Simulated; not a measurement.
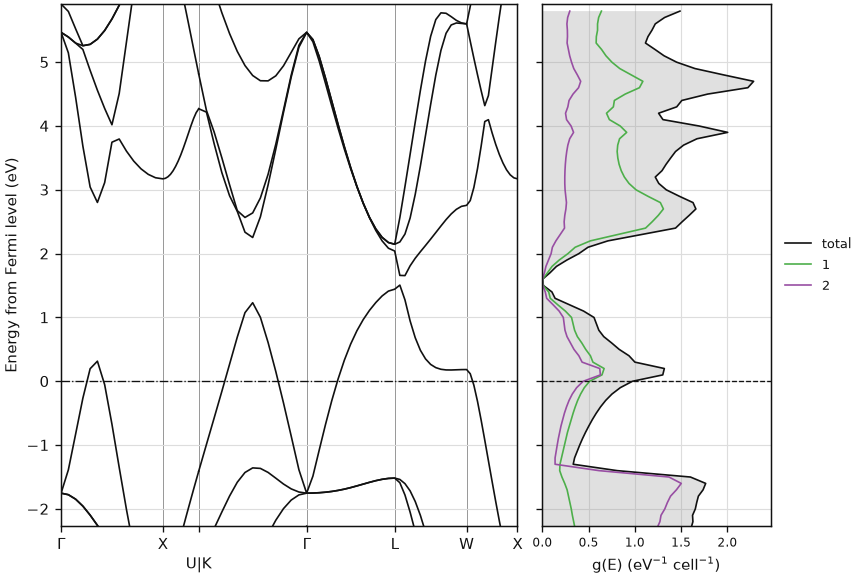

Band structure and density of states. Energies are counted from the Fermi level. The partial curves are projected on Löwdin-orthogonalised atomic shells.

Calculation on InTe, space group Fm-3m (No. 225), 2 atoms in the cell.

DFT r2SCAN, scalar-relativistic, plane waves, PAW, no spin polarisation, 16×16×16 k mesh, 500 eV cutoff, Gaussian smearing of 0.1 eV.

**Assign each number in the legend. The candidates: In, Te.**

1 is In; 2 is Te.

**Is there a gap at the Fermi level?**

A metal: 1 band crosses the Fermi level along this path.

Run time: the r2SCAN single point behind this (2 atoms in its input) needed 70 s (wall time) on one thread of Arm Neoverse V2, with a peak memory of 0.67 GiB. The host was shared, so the time is rough. The program was a development build.
